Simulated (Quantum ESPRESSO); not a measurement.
## Relaxation of cell and atoms of MoS₂ (part 1 of 2)

- system: MoS₂ (P-6m2, 3 atoms in the cell)
- method: Kohn-Sham DFT of a periodic cell, PBEsol, GBRV 1.5 PBEsol, no spin polarisation (Quantum ESPRESSO 7.5)

The structure derives from a Materials Project entry.

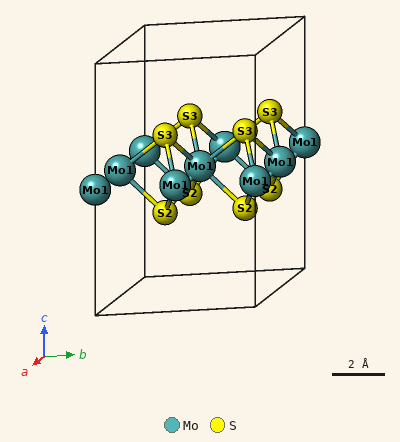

Fig. 1: The input geometry (ball-and-stick view of the 2 × 2 repeat of the cell, with the vacuum cut short, seen slightly off an axis; atoms are numbered from 1 in the order of the input). An atom can appear more than once, as a periodic image.

### Input
```
&CONTROL
  calculation = 'vc-relax'
  prefix = 'pwscf'
  outdir = './tmp'
  pseudo_dir = './pseudo'
  tprnfor = .true.
  tstress = .true.
  disk_io = 'low'
  nstep = 40
  forc_conv_thr = 0.0004
  etot_conv_thr = 1d-05
/
&SYSTEM
  ibrav = 0
  A = 3.18412608
  nat = 3
  ntyp = 2
  ecutwfc = 52
  ecutrho = 414
  nbnd = 20
  occupations = 'smearing'
  smearing = 'fd'
  degauss = 0.00367493
/
&ELECTRONS
  conv_thr = 6d-10
  electron_maxstep = 120
  mixing_beta = 0.5
/
&IONS
  ion_dynamics = 'bfgs'
/
&CELL
  cell_dynamics = 'bfgs'
  press = 0
  press_conv_thr = 0.3
/
ATOMIC_SPECIES
Mo    95.9500 mo_pbesol_v1.uspp.F.UPF
S     32.0600 s_pbesol_v1.4.uspp.F.UPF
CELL_PARAMETERS alat
   1.0000000007    0.0000000000    0.0000000000
  -0.5000000003    0.8660254044    0.0000000000
   0.0000000000    0.0000000000    5.4440683297
ATOMIC_POSITIONS alat
Mo     0.0000000000    0.0000000000    0.0000000000
S      0.0000000000    0.5773502696    4.9568624316
S      0.0000000000    0.5773502696    0.4872058982
K_POINTS automatic
10 10 2 0 0 0
```

Machine: 2 threads of Arm Neoverse V2, 24 GiB of memory available, shared host.

Launched with:
```bash
OMP_NUM_THREADS=1 mpirun -n 2 pw.x -nk 2 -in pw.in > pw.out
```

### What the program printed
```
This program is part of the open-source Quantum ESPRESSO suite
     for quantum simulation of materials; please cite
         "P. Giannozzi et al., J. Phys.:Condens. Matter 21 395502 (2009);
         "P. Giannozzi et al., J. Phys.:Condens. Matter 29 465901 (2017);
         "P. Giannozzi et al., J. Chem. Phys. 152 154105 (2020);
          URL
     in publications or presentations arising from this work. More details at

     Message from routine setup:
     using ibrav=0 with symmetry is DISCOURAGED, use correct ibrav instead

     K-points division:     npool     =       2
     Subspace diagonalization in iterative solution of the eigenvalue problem:
     a serial algorithm will be used

     G-vector sticks info
     --------------------
     sticks:   dense  smooth     PW     G-vecs:    dense   smooth      PW
     Sum        1039     511    151               146259    51949    8415

     Using Slab Decomposition

     bravais-lattice index     =            0
     lattice parameter (alat)  =       6.0171  a.u.
     unit-cell volume          =    1027.1209 (a.u.)^3
     number of atoms/cell      =            3
     number of atomic types    =            2
     number of electrons       =        26.00
     number of Kohn-Sham states=           20
     kinetic-energy cutoff     =      52.0000  Ry
     charge density cutoff     =     414.0000  Ry
     scf convergence threshold =      6.0E-10
     mixing beta               =       0.5000
     number of iterations used =            8  plain     mixing
     energy convergence thresh.=      1.0E-05
     force convergence thresh. =      4.0E-04
     press convergence thresh. =      3.0E-01
     Exchange-correlation= SLA  PW   PSX  PSC
                           (   1   4  10   8   0   0   0)
     nstep                     =           40

     celldm(1)=   6.017126  celldm(2)=   0.000000  celldm(3)=   0.000000
     celldm(4)=   0.000000  celldm(5)=   0.000000  celldm(6)=   0.000000

     crystal axes: (cart. coord. in units of alat)
               a(1) = (   1.000000   0.000000   0.000000 )
               a(2) = (  -0.500000   0.866025   0.000000 )
               a(3) = (   0.000000   0.000000   5.444068 )

     reciprocal axes: (cart. coord. in units 2 pi/alat)
               b(1) = (  1.000000  0.577350 -0.000000 )
               b(2) = (  0.000000  1.154701  0.000000 )
               b(3) = (  0.000000 -0.000000  0.183686 )

     PseudoPot. # 1 for Mo read from file:
     mo_pbesol_v1.uspp.F.UPF
     Pseudo is Ultrasoft + core correction, Zval = 14.0
     Generated by new atomic code, or converted to UPF format
     Using radial grid of  889 points,  6 beta functions with:
                l(1) =   0
                l(2) =   0
                l(3) =   1
                l(4) =   1
                l(5) =   2
                l(6) =   2
     Q(r) pseudized with  6 coefficients,  rinner =    1.000   1.000   1.000
                                                       1.000   1.000

     PseudoPot. # 2 for S  read from file:
     s_pbesol_v1.4.uspp.F.UPF
     Pseudo is Ultrasoft + core correction, Zval =  6.0
     Generated by new atomic code, or converted to UPF format
     Using radial grid of  907 points,  6 beta functions with:
                l(1) =   0
                l(2) =   0
                l(3) =   1
                l(4) =   1
                l(5) =   2
                l(6) =   2
     Q(r) pseudized with  8 coefficients,  rinner =    1.300   1.300   1.300
                                                       1.300   1.300

     atomic species   valence    mass     pseudopotential
     Mo               14.00    95.95000     Mo( 1.00)
     S                 6.00    32.06000     S ( 1.00)

     12 Sym. Ops. (no inversion) found

   Cartesian axes

     site n.     atom                  positions (alat units)
         1        Mo     tau(   1) = (   0.0000000   0.0000000   0.0000000  )
         2        S      tau(   2) = (   0.0000000   0.5773503   4.9568624  )
         3        S      tau(   3) = (   0.0000000   0.5773503   0.4872059  )

     number of k points=    28  Fermi-Dirac smearing, width (Ry)=  0.0037
                       cart. coord. in units 2pi/alat
        k(    1) = (   0.0000000   0.0000000   0.0000000), wk =   0.0100000
        k(    2) = (   0.0000000   0.0000000  -0.0918431), wk =   0.0100000
        k(    3) = (   0.0000000   0.1154701   0.0000000), wk =   0.0600000
        k(    4) = (   0.0000000   0.1154701  -0.0918431), wk =   0.0600000
        k(    5) = (   0.0000000   0.2309401   0.0000000), wk =   0.0600000
        k(    6) = (   0.0000000   0.2309401  -0.0918431), wk =   0.0600000
        k(    7) = (   0.0000000   0.3464102   0.0000000), wk =   0.0600000
        k(    8) = (   0.0000000   0.3464102  -0.0918431), wk =   0.0600000
        k(    9) = (   0.0000000   0.4618802   0.0000000), wk =   0.0600000
        k(   10) = (   0.0000000   0.4618802  -0.0918431), wk =   0.0600000
        k(   11) = (   0.0000000  -0.5773503   0.0000000), wk =   0.0300000
        k(   12) = (   0.0000000  -0.5773503  -0.0918431), wk =   0.0300000
        k(   13) = (   0.1000000   0.1732051   0.0000000), wk =   0.0600000
        k(   14) = (   0.1000000   0.1732051  -0.0918431), wk =   0.0600000
        k(   15) = (   0.1000000   0.2886751   0.0000000), wk =   0.1200000
        k(   16) = (   0.1000000   0.2886751  -0.0918431), wk =   0.1200000
        k(   17) = (   0.1000000   0.4041452   0.0000000), wk =   0.1200000
        k(   18) = (   0.1000000   0.4041452  -0.0918431), wk =   0.1200000
        k(   19) = (   0.1000000   0.5196152   0.0000000), wk =   0.1200000
        k(   20) = (   0.1000000   0.5196152  -0.0918431), wk =   0.1200000
        k(   21) = (   0.2000000   0.3464102   0.0000000), wk =   0.0600000
        k(   22) = (   0.2000000   0.3464102  -0.0918431), wk =   0.0600000
        k(   23) = (   0.2000000   0.4618802   0.0000000), wk =   0.1200000
        k(   24) = (   0.2000000   0.4618802  -0.0918431), wk =   0.1200000
        k(   25) = (   0.2000000   0.5773503   0.0000000), wk =   0.0600000
        k(   26) = (   0.2000000   0.5773503  -0.0918431), wk =   0.0600000
        k(   27) = (   0.3000000   0.5196152   0.0000000), wk =   0.0600000
        k(   28) = (   0.3000000   0.5196152  -0.0918431), wk =   0.0600000

     Dense  grid:   146259 G-vectors     FFT dimensions: (  40,  40, 216)

     Smooth grid:    51949 G-vectors     FFT dimensions: (  27,  27, 160)

     Initial potential from superposition of free atoms

     starting charge      25.9990, renormalised to      26.0000

     negative rho (up, down):  1.346E-04 0.000E+00
     Starting wfcs are   21 randomized atomic wfcs

     Self-consistent Calculation

     iteration #  1     ecut=    52.00 Ry     beta= 0.50
     Davidson diagonalization with overlap
     ethr =  1.00E-02,  avg # of iterations =  5.9

     Threshold (ethr) on eigenvalues was too large:
     Diagonalizing with lowered threshold

     Davidson diagonalization with overlap
     ethr =  3.54E-04,  avg # of iterations =  5.1

     negative rho (up, down):  1.549E-04 0.000E+00

     total energy              =    -187.54308793 Ry
     estimated scf accuracy    <       0.11265058 Ry

     iteration #  2     ecut=    52.00 Ry     beta= 0.50
     Davidson diagonalization with overlap
     ethr =  4.33E-04,  avg # of iterations =  6.4

     negative rho (up, down):  1.626E-04 0.000E+00

     total energy              =    -187.54421585 Ry
     estimated scf accuracy    <       0.12171572 Ry

     iteration #  3     ecut=    52.00 Ry     beta= 0.50
     Davidson diagonalization with overlap
     ethr =  4.33E-04,  avg # of iterations =  2.3

     negative rho (up, down):  1.656E-04 0.000E+00

     total energy              =    -187.56863215 Ry
     estimated scf accuracy    <       0.03516142 Ry

     iteration #  4     ecut=    52.00 Ry     beta= 0.50
     Davidson diagonalization with overlap
     ethr =  1.35E-04,  avg # of iterations =  1.4

     negative rho (up, down):  1.688E-04 0.000E+00

     total energy              =    -187.57293871 Ry
     estimated scf accuracy    <       0.00072256 Ry

     iteration #  5     ecut=    52.00 Ry     beta= 0.50
     Davidson diagonalization with overlap
     ethr =  2.78E-06,  avg # of iterations =  9.4

     negative rho (up, down):  1.704E-04 0.000E+00

     total energy              =    -187.57306118 Ry
     estimated scf accuracy    <       0.00005423 Ry

     iteration #  6     ecut=    52.00 Ry     beta= 0.50
     Davidson diagonalization with overlap
     ethr =  2.09E-07,  avg # of iterations =  2.5

     negative rho (up, down):  1.711E-04 0.000E+00

     total energy              =    -187.57307766 Ry
     estimated scf accuracy    <       0.00000235 Ry

     iteration #  7     ecut=    52.00 Ry     beta= 0.50
     Davidson diagonalization with overlap
     ethr =  9.02E-09,  avg # of iterations =  4.6

     negative rho (up, down):  1.714E-04 0.000E+00

     total energy              =    -187.57307964 Ry
     estimated scf accuracy    <       0.00000014 Ry

     iteration #  8     ecut=    52.00 Ry     beta= 0.50
     Davidson diagonalization with overlap
     ethr =  5.25E-10,  avg # of iterations =  2.8

     negative rho (up, down):  1.715E-04 0.000E+00

     total energy              =    -187.57307969 Ry
     estimated scf accuracy    <       0.00000001 Ry

     iteration #  9     ecut=    52.00 Ry     beta= 0.50
     Davidson diagonalization with overlap
     ethr =  4.98E-11,  avg # of iterations =  3.0

     negative rho (up, down):  1.717E-04 0.000E+00

     End of self-consistent calculation

          k = 0.0000 0.0000 0.0000 (  6387 PWs)   bands (ev):

   -61.0593 -35.2279 -35.0174 -35.0174 -14.3747 -13.0159  -5.9265  -2.9464
    -2.9464  -2.0022  -1.8186  -1.8186  -0.2313   2.4931   2.4931   2.7867
     2.7867   5.0817   5.4893   5.7781

          k = 0.0000 0.0000-0.0918 (  6460 PWs)   bands (ev):

   -61.0593 -35.2280 -35.0175 -35.0175 -14.3747 -13.0159  -5.9265  -2.9464
    -2.9464  -2.0022  -1.8186  -1.8186  -0.2313   2.4931   2.4931   2.7867
     2.7867   5.1849   5.2655   5.9386

          k = 0.0000 0.1155 0.0000 (  6450 PWs)   bands (ev):

   -61.0557 -35.2207 -35.0543 -35.0258 -14.2265 -12.9567  -5.7614  -3.2658
    -2.7917  -2.6708  -2.0476  -1.3770  -0.3174   2.3180   2.4106   2.6193
     2.7498   5.3219   5.6820   6.3098

          k = 0.0000 0.1155-0.0918 (  6448 PWs)   bands (ev):

   -61.0557 -35.2207 -35.0543 -35.0258 -14.2265 -12.9567  -5.7614  -3.2658
    -2.7917  -2.6708  -2.0476  -1.3770  -0.3174   2.3180   2.4106   2.6193
     2.7498   5.3810   5.5517   6.5459

          k = 0.0000 0.2309 0.0000 (  6490 PWs)   bands (ev):

   -61.0463 -35.2018 -35.1498 -35.0477 -13.8161 -12.7932  -5.3998  -3.9043
    -3.4666  -2.5427  -2.3743  -1.3886  -0.7058   1.9728   2.2681   2.3878
     3.2839   5.8956   6.2340   6.9796

          k = 0.0000 0.2309-0.0918 (  6504 PWs)   bands (ev):

   -61.0463 -35.2018 -35.1498 -35.0477 -13.8161 -12.7932  -5.3998  -3.9043
    -3.4666  -2.5428  -2.3743  -1.3886  -0.7058   1.9728   2.2681   2.3878
     3.2839   5.9555   6.1131   7.1757

          k = 0.0000 0.3464 0.0000 (  6510 PWs)   bands (ev):

   -61.0346 -35.2659 -35.1782 -35.0745 -13.2489 -12.5703  -5.4229  -4.2384
    -4.1858  -3.0303  -1.8419  -1.7406  -1.1998   1.9937   2.0092   2.9276
     3.7504   6.7019   7.0248   7.6238

          k = 0.0000 0.3464-0.0918 (  6514 PWs)   bands (ev):

   -61.0346 -35.2659 -35.1783 -35.0745 -13.2489 -12.5703  -5.4229  -4.2384
    -4.1858  -3.0303  -1.8419  -1.7406  -1.1998   1.9937   2.0092   2.9276
     3.7504   6.8152   6.8420   7.8760

          k = 0.0000 0.4619 0.0000 (  6506 PWs)   bands (ev):

   -61.0252 -35.3583 -35.1591 -35.0962 -12.7173 -12.3685  -5.8701  -4.8401
    -4.2609  -3.3633  -2.0100  -1.4195  -1.1381   1.9297   2.2948   3.4300
     4.0131   6.5169   7.4383   7.5806

          k = 0.0000 0.4619-0.0918 (  6522 PWs)   bands (ev):

   -61.0252 -35.3583 -35.1591 -35.0962 -12.7173 -12.3685  -5.8701  -4.8401
    -4.2609  -3.3633  -2.0100  -1.4195  -1.1381   1.9297   2.2948   3.4300
     4.0131   6.5175   7.4317   7.5979

          k = 0.0000-0.5774 0.0000 (  6530 PWs)   bands (ev):

   -61.0215 -35.3932 -35.1518 -35.1044 -12.4889 -12.2850  -6.0885  -5.0718
    -4.3629  -3.4798  -2.0968  -1.2687  -0.9143   1.9586   2.4840   3.5948
     4.0916   5.8166   7.5314   7.9514

          k = 0.0000-0.5774-0.0918 (  6504 PWs)   bands (ev):

   -61.0215 -35.3932 -35.1518 -35.1044 -12.4889 -12.2850  -6.0885  -5.0718
    -4.3629  -3.4798  -2.0968  -1.2687  -0.9143   1.9586   2.4840   3.5948
     4.0916   5.8166   7.5313   7.9523

          k = 0.1000 0.1732 0.0000 (  6473 PWs)   bands (ev):

   -61.0492 -35.2077 -35.1178 -35.0436 -13.9469 -12.8450  -5.4860  -3.7311
    -3.1727  -2.5910  -2.5260  -1.1819  -0.5593   2.0311   2.1827   2.3501
     3.2150   5.7213   6.0567   6.8431

          k = 0.1000 0.1732-0.0918 (  6460 PWs)   bands (ev):

   -61.0492 -35.2076 -35.1178 -35.0436 -13.9469 -12.8449  -5.4860  -3.7311
    -3.1727  -2.5910  -2.5260  -1.1819  -0.5593   2.0311   2.1827   2.3501
     3.2150   5.7675   5.9590   7.0084

          k = 0.1000 0.2887 0.0000 (  6486 PWs)   bands (ev):

   -61.0387 -35.2171 -35.1864 -35.0744 -13.4550 -12.6488  -5.2682  -4.1320
    -3.8553  -3.1982  -2.1939  -1.3256  -1.0152   1.7693   2.1853   2.4212
     3.7661   6.4407   6.7567   7.5148

          k = 0.1000 0.2887-0.0918 (  6478 PWs)   bands (ev):

   -61.0387 -35.2171 -35.1864 -35.0744 -13.4550 -12.6488  -5.2682  -4.1320
    -3.8553  -3.1982  -2.1939  -1.3256  -1.0152   1.7693   2.1853   2.4212
     3.7661   6.5138   6.6275   7.6654

          k = 0.1000 0.4041 0.0000 (  6522 PWs)   bands (ev):

   -61.0281 -35.3145 -35.1651 -35.1054 -12.8951 -12.4287  -5.5723  -4.6415
    -4.1319  -3.4292  -2.0855  -1.7312  -1.0749   1.8627   2.2391   2.9859
     4.0452   7.1632   7.5689   7.6427

          k = 0.1000 0.4041-0.0918 (  6526 PWs)   bands (ev):

   -61.0281 -35.3145 -35.1651 -35.1054 -12.8951 -12.4287  -5.5723  -4.6415
    -4.1319  -3.4292  -2.0855  -1.7312  -1.0749   1.8627   2.2391   2.9859
     4.0452   7.1938   7.4740   7.6903

          k = 0.1000 0.5196 0.0000 (  6522 PWs)   bands (ev):

   -61.0215 -35.3739 -35.1518 -35.1245 -12.4986 -12.2771  -5.8944  -5.1325
    -4.2777  -3.4737  -2.0369  -1.9551  -0.7856   1.9777   2.4846   3.5050
     3.9494   6.1843   8.0834   8.2270

          k = 0.1000 0.5196-0.0918 (  6514 PWs)   bands (ev):

   -61.0215 -35.3739 -35.1518 -35.1245 -12.4986 -12.2771  -5.8944  -5.1325
    -4.2777  -3.4737  -2.0369  -1.9551  -0.7856   1.9777   2.4846   3.5050
     3.9494   6.1843   8.0813   8.2337

          k = 0.2000 0.3464 0.0000 (  6517 PWs)   bands (ev):

   -61.0292 -35.2856 -35.1673 -35.1215 -12.9626 -12.4488  -5.3708  -4.5212
    -4.0092  -3.5950  -2.5461  -1.4656  -1.0692   1.7736   2.2724   2.6025
     4.1670   7.2487   7.5569   8.1319

          k = 0.2000 0.3464-0.0918 (  6510 PWs)   bands (ev):

   -61.0292 -35.2856 -35.1673 -35.1215 -12.9626 -12.4488  -5.3708  -4.5212
    -4.0092  -3.5950  -2.5461  -1.4656  -1.0692   1.7736   2.2724   2.6025
     4.1670   7.3507   7.3945   8.1907

          k = 0.2000 0.4619 0.0000 (  6530 PWs)   bands (ev):

   -61.0216 -35.3334 -35.1665 -35.1519 -12.5139 -12.2641  -5.5115  -5.2209
    -4.0083  -3.4958  -2.9698  -1.8930  -0.8083   1.9240   2.5328   2.9368
     4.2908   6.9844   8.2193   8.4085

          k = 0.2000 0.4619-0.0918 (  6522 PWs)   bands (ev):

   -61.0215 -35.3334 -35.1665 -35.1519 -12.5139 -12.2641  -5.5115  -5.2209
    -4.0083  -3.4958  -2.9698  -1.8930  -0.8083   1.9240   2.5328   2.9368
     4.2908   6.9850   8.2342   8.3714

          k = 0.2000 0.5774 0.0000 (  6519 PWs)   bands (ev):

   -61.0186 -35.3501 -35.1851 -35.1460 -12.3270 -12.1865  -5.5323  -5.4904
    -4.2136  -3.3635  -3.0157  -2.1553  -0.5530   1.7318   2.9184   3.0911
     4.2901   6.3768   8.4392   9.3793

          k = 0.2000 0.5774-0.0918 (  6508 PWs)   bands (ev):

   -61.0186 -35.3502 -35.1851 -35.1460 -12.3270 -12.1865  -5.5323  -5.4904
    -4.2136  -3.3635  -3.0157  -2.1553  -0.5530   1.7318   2.9183   3.0911
     4.2901   6.3768   8.4393   9.3854

          k = 0.3000 0.5196 0.0000 (  6515 PWs)   bands (ev):
```

The PBEsol cell relaxation behind this (3 atoms in its input) took 5.6 min (wall time) on 2 MPI ranks of Arm Neoverse V2. The machine was shared with other jobs.
